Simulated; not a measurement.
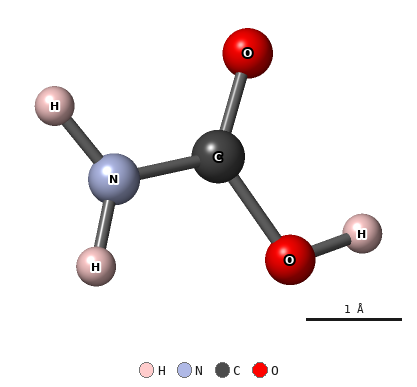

Fig. 1: The starting structure (ball-and-stick view, seen at a tilt).

# Geometry relaxation of CH3NO2

The run: geometry relaxation of CH3NO2. Method and program: RKS PBE0-D4/def2-TZVP.

### Input
```yaml
crystal:
  periodic: [false, false, false]
  atoms:
    - {symbol: H, position_ang: [0.336371, -1.346030, 0.548053]}
    - {symbol: N, position_ang: [0.342252, -0.906959, -0.360036]}
    - {symbol: C, position_ang: [-0.046119, 0.367442, -0.438555]}
    - {symbol: O, position_ang: [-0.000210, 0.850887, -1.684302]}
    - {symbol: O, position_ang: [-0.411895, 1.052376, 0.508238]}
    - {symbol: H, position_ang: [0.629922, -1.406063, -1.180506]}
    - {symbol: H, position_ang: [-0.296752, 1.767957, -1.632663]}
basis:
  gaussian: {orbitals: def2-TZVP}
hamiltonian: {xc: pbe0, dispersion: d4}
relax: {f_tol: 0.005, max_steps: 200}
```

Launch command:
```bash
dft run in.yaml --threads 4 --pin off --events-out ev --progress --plain --max-ram 9574MiB
```

### Log
```
Functional definition: PBE0
  name "PBE0"
  cite "Adamo & Barone, J. Chem. Phys. 110, 6158 (1999) doi:10.1063/1.478522"
  cite "Perdew, Burke & Ernzerhof, Phys. Rev. Lett. 77, 3865 (1996) doi:10.1103/PhysRevLett.77.3865"
  parent pbe
  parameter a = 0.25
  parameter kappa = 0.804
  parameter beta = 0.06672455060314922
  exchange = (1 - a)*pbe_x(kappa = kappa, mu = beta*pi^2/3) + a*exact_x
  correlation = pbe_c(beta = beta)
769 factors; their error is unknown
mean field evaluation 1: about -6658.9757 eV, gradient 6.8e1 eV
mean field evaluation 2: about -6653.5069 eV, gradient 8.7e1 eV
mean field evaluation 4: about -6666.3573 eV, gradient 3.9e0 eV
mean field evaluation 8: about -6666.3812 eV, gradient 8.9e-2 eV
mean field evaluation 16: about -6666.3981 eV, gradient 4.3e-5 eV
mean field -6666.39814365 eV, -244.9856131322 hartree, gradient 4.3e-5 eV, S^2 0.000000; 0 other end points of the search recorded, 0 dependent functions left out
the calculation of the forces begins
reference -6666.39816403 eV, -244.9856138812 hartree; 16, 16 occupied and 126, 126 virtual orbitals, 769 factors
relax step   1: F+E_penalty+E_count = -6666.47131385 eV  Δ(F+E_penalty+E_count) = +0.000e0 eV  max|allowed force component| = 1.405e0 eV/Å  Δτ_max = 0.0000 Å  (26 SCF iters, accepted)
these checks for a lower state are left out or cut short: starts, cluster_reference, orbital_swaps, neighbouring_geometries, increment
769 factors; their error is unknown
mean field -6666.41760493 eV, -244.9863283212 hartree, gradient 2.6e-5 eV, S^2 0.000000; 0 other end points of the search recorded, 0 dependent functions left out
the calculation of the forces begins
reference -6666.41762528 eV, -244.9863290691 hartree; 16, 16 occupied and 126, 126 virtual orbitals, 769 factors
relax step   2: F+E_penalty+E_count = -6666.49078325 eV  Δ(F+E_penalty+E_count) = -1.947e-2 eV  max|allowed force component| = 7.018e-1 eV/Å  Δτ_max = 0.0108 Å  (31 SCF iters, accepted)
these checks for a lower state are left out or cut short: starts, cluster_reference, orbital_swaps, neighbouring_geometries, increment
769 factors; their error is unknown
mean field -6666.42409979 eV, -244.9865670029 hartree, gradient 8.2e-6 eV, S^2 0.000000; 0 other end points of the search recorded, 0 dependent functions left out
the calculation of the forces begins
reference -6666.42412014 eV, -244.9865677507 hartree; 16, 16 occupied and 126, 126 virtual orbitals, 769 factors
relax step   3: F+E_penalty+E_count = -6666.49725337 eV  Δ(F+E_penalty+E_count) = -6.470e-3 eV  max|allowed force component| = 6.970e-2 eV/Å  Δτ_max = 0.0136 Å  (32 SCF iters, accepted)
these checks for a lower state are left out or cut short: starts, cluster_reference, orbital_swaps, neighbouring_geometries, increment
769 factors; their error is unknown
mean field evaluation 32: about -6666.4075 eV, gradient 2.0e-4 eV
mean field -6666.42419456 eV, -244.9865704854 hartree, gradient 8.4e-6 eV, S^2 0.000000; 0 other end points of the search recorded, 0 dependent functions left out
the calculation of the forces begins
reference -6666.42421491 eV, -244.9865712332 hartree; 16, 16 occupied and 126, 126 virtual orbitals, 769 factors
relax step   4: F+E_penalty+E_count = -6666.49734705 eV  Δ(F+E_penalty+E_count) = -9.368e-5 eV  max|allowed force component| = 6.190e-2 eV/Å  Δτ_max = 0.0031 Å  (34 SCF iters, accepted)
these checks for a lower state are left out or cut short: starts, cluster_reference, orbital_swaps, neighbouring_geometries, increment
769 factors; their error is unknown
mean field -6666.42426358 eV, -244.9865730217 hartree, gradient 8.4e-6 eV, S^2 0.000000; 0 other end points of the search recorded, 0 dependent functions left out
the calculation of the forces begins
reference -6666.42428392 eV, -244.9865737696 hartree; 16, 16 occupied and 126, 126 virtual orbitals, 769 factors
relax step   5: F+E_penalty+E_count = -6666.49742210 eV  Δ(F+E_penalty+E_count) = -7.506e-5 eV  max|allowed force component| = 1.587e-2 eV/Å  Δτ_max = 0.0032 Å  (34 SCF iters, accepted)
these checks for a lower state are left out or cut short: starts, cluster_reference, orbital_swaps, neighbouring_geometries, increment
769 factors; their error is unknown
mean field -6666.42427059 eV, -244.9865732794 hartree, gradient 8.4e-6 eV, S^2 0.000000; 0 other end points of the search recorded, 0 dependent functions left out
the calculation of the forces begins
reference -6666.42429094 eV, -244.9865740272 hartree; 16, 16 occupied and 126, 126 virtual orbitals, 769 factors
relax step   6: F+E_penalty+E_count = -6666.49742681 eV  Δ(F+E_penalty+E_count) = -4.705e-6 eV  max|allowed force component| = 4.691e-3 eV/Å  Δτ_max = 0.0006 Å  (34 SCF iters, accepted)
769 factors; their error is unknown
mean field evaluation 64: about -6666.4075 eV, gradient 1.9e-1 eV
```

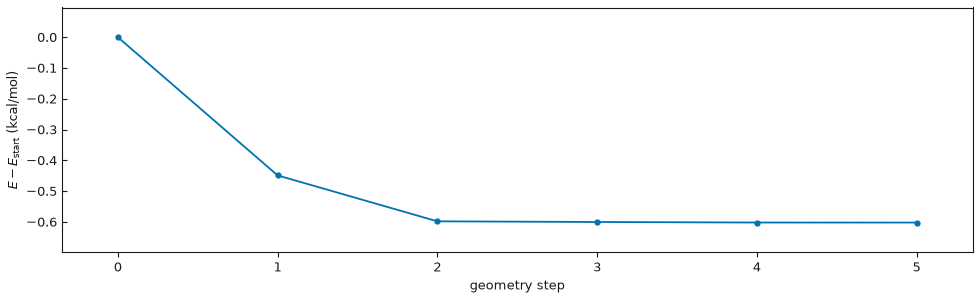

Fig. 2: Progress of the relaxation, step by step (the first geometry is step 0 here and step 1 in the log).

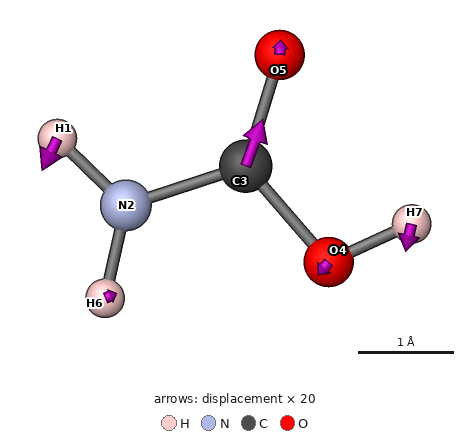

Fig. 3: The starting structure with the displacements as pink arrows, magnified 20 times (ball-and-stick view, seen on its broad side). The two geometries are laid on each other by the best rigid fit. The energy falls by 0.60 kcal/mol in 5 geometry steps. The largest force component goes from 1.4 to 0.0047 eV/Å. C3 moves most after the best rigid fit: 0.027 Å. Largest moves by element: C 0.027 Å, H 0.019 Å, O 0.009 Å, N 0.004 Å. Among the contacts that change: C3–O5 1.224 → 1.206 Å, C3–O4 1.337 → 1.352 Å, N2–C3 1.335 → 1.349 Å, H1–N2 1.009 → 1.002 Å. Among the angles that change: N2–C3–O4 113.0° → 110.8°. (Atoms are counted from 1 in the order of the input.)

```
mean field -6666.42427059 eV, -244.9865732794 hartree, gradient 8.4e-6 eV, S^2 0.000000; 1 other end points of the search recorded, 0 dependent functions left out
the calculation of the forces begins
reference -6666.42429094 eV, -244.9865740272 hartree; 16, 16 occupied and 126, 126 virtual orbitals, 769 factors
Total energy: -6666.49744716 eV, -244.9892624688 hartree
Atom 0 at     0.342254    -1.359048     0.535082 Å, force    -0.000926     0.001975    -0.000770 eV/Å
Atom 1 at     0.342099    -0.904339    -0.357326 Å, force    -0.000825    -0.003253     0.002252 eV/Å
Atom 2 at    -0.054299     0.383496    -0.418743 Å, force     0.004691     0.004242     0.002198 eV/Å
Atom 3 at     0.003161     0.843381    -1.688753 Å, force    -0.002315     0.000123     0.000876 eV/Å
Atom 4 at    -0.414253     1.055397     0.515591 Å, force    -0.000894    -0.003080    -0.003074 eV/Å
Atom 5 at     0.627183    -1.399596    -1.180478 Å, force    -0.000114     0.001227    -0.001422 eV/Å
Atom 6 at    -0.292577     1.760319    -1.645142 Å, force     0.000382    -0.001234    -0.000061 eV/Å
Dipole moment:     0.172656    -0.396060    -0.307919 e Å
```

### Trajectory as extended XYZ (Å, eV, eV/Å), 6 frames, from step=1 to step=6
```
7
Properties=species:S:1:pos:R:3:forces:R:3 step=1 energy=-6666.47131
H     0.3364   -1.3460    0.5481    0.0200   0.1031  -0.3305
N     0.3423   -0.9070   -0.3600    0.1553  -0.5504   0.1102
C    -0.0461    0.3674   -0.4386   -0.6630   1.4028   1.4048
O    -0.0002    0.8509   -1.6843    0.1260  -0.0997  -0.5978
O    -0.4119    1.0524    0.5082    0.3367  -0.6967  -0.7435
H     0.6299   -1.4061   -1.1805    0.0174  -0.0827   0.0540
H    -0.2968    1.7680   -1.6327    0.0076  -0.0764   0.1027
7
Properties=species:S:1:pos:R:3:forces:R:3 step=2 energy=-6666.49078
H     0.3378   -1.3477    0.5418    0.0147  -0.0050  -0.0822
N     0.3420   -0.9067   -0.3590    0.0781  -0.2150  -0.0629
C    -0.0494    0.3749   -0.4314   -0.3096   0.6234   0.7018
O     0.0007    0.8490   -1.6864    0.0833  -0.0776  -0.3667
O    -0.4117    1.0513    0.5088    0.1303  -0.2753  -0.2703
H     0.6298   -1.4063   -1.1790    0.0068  -0.0400   0.0367
H    -0.2956    1.7651   -1.6346   -0.0036  -0.0105   0.0436
7
Properties=species:S:1:pos:R:3:forces:R:3 step=3 energy=-6666.49725
H     0.3410   -1.3542    0.5365    0.0065  -0.0284   0.0136
N     0.3417   -0.9060   -0.3586   -0.0201   0.0697  -0.0260
C    -0.0540    0.3830   -0.4215    0.0170  -0.0382   0.0246
O     0.0024    0.8456   -1.6903    0.0029  -0.0246   0.0143
O    -0.4131    1.0531    0.5146   -0.0033   0.0056  -0.0118
H     0.6290   -1.4039   -1.1792    0.0001   0.0003  -0.0018
H    -0.2934    1.7620   -1.6413   -0.0031   0.0157  -0.0129
7
Properties=species:S:1:pos:R:3:forces:R:3 step=4 energy=-6666.49735
H     0.3419   -1.3570    0.5356   -0.0005  -0.0163   0.0305
N     0.3420   -0.9052   -0.3575   -0.0018   0.0353  -0.0619
C    -0.0540    0.3834   -0.4205    0.0067  -0.0223   0.0183
O     0.0028    0.8452   -1.6897    0.0048  -0.0229   0.0081
O    -0.4139    1.0542    0.5146   -0.0031   0.0080   0.0005
H     0.6280   -1.4028   -1.1793   -0.0048   0.0122   0.0096
H    -0.2932    1.7618   -1.6429   -0.0012   0.0059  -0.0051
7
Properties=species:S:1:pos:R:3:forces:R:3 step=5 energy=-6666.49742
H     0.3420   -1.3587    0.5350   -0.0009   0.0029  -0.0016
N     0.3420   -0.9041   -0.3575    0.0051  -0.0159   0.0065
C    -0.0539    0.3837   -0.4189   -0.0017  -0.0067  -0.0010
O     0.0033    0.8433   -1.6888   -0.0017   0.0092  -0.0028
O    -0.4143    1.0552    0.5154   -0.0014   0.0073   0.0051
H     0.6272   -1.3999   -1.1803   -0.0004   0.0036  -0.0021
H    -0.2928    1.7601   -1.6446    0.0010  -0.0004  -0.0041
7
Properties=species:S:1:pos:R:3:forces:R:3 step=6 energy=-6666.49743
H     0.3423   -1.3590    0.5351   -0.0009   0.0020  -0.0008
N     0.3421   -0.9043   -0.3573   -0.0008  -0.0033   0.0023
C    -0.0543    0.3835   -0.4187    0.0047   0.0042   0.0022
O     0.0032    0.8434   -1.6888   -0.0023   0.0001   0.0009
O    -0.4143    1.0554    0.5156   -0.0009  -0.0031  -0.0031
H     0.6272   -1.3996   -1.1805   -0.0001   0.0012  -0.0014
H    -0.2926    1.7603   -1.6451    0.0004  -0.0012  -0.0001
```

### Summary

```json
{"quantity": "outcome", "value": "converged"}
{"quantity": "total energy", "value": "−6666.4974 eV"}
{"quantity": "mean-field energy", "value": "−6666.4243 eV"}
{"quantity": "dispersion energy", "value": "−0.0732 eV"}
{"quantity": "SCF solution under orbital rotations", "value": "stable"}
{"quantity": "largest force (length of the vector) at the end", "value": "0.007 eV/Å"}
{"quantity": "dipole moment", "value": "2.55 D"}
{"quantity": "hardware", "value": "4 threads of Arm Neoverse V1, 23 GiB of memory available, shared host"}
{"quantity": "wall time", "value": "8 s (CPU time 28 s)"}
{"quantity": "peak memory", "value": "0.43 GiB"}
```
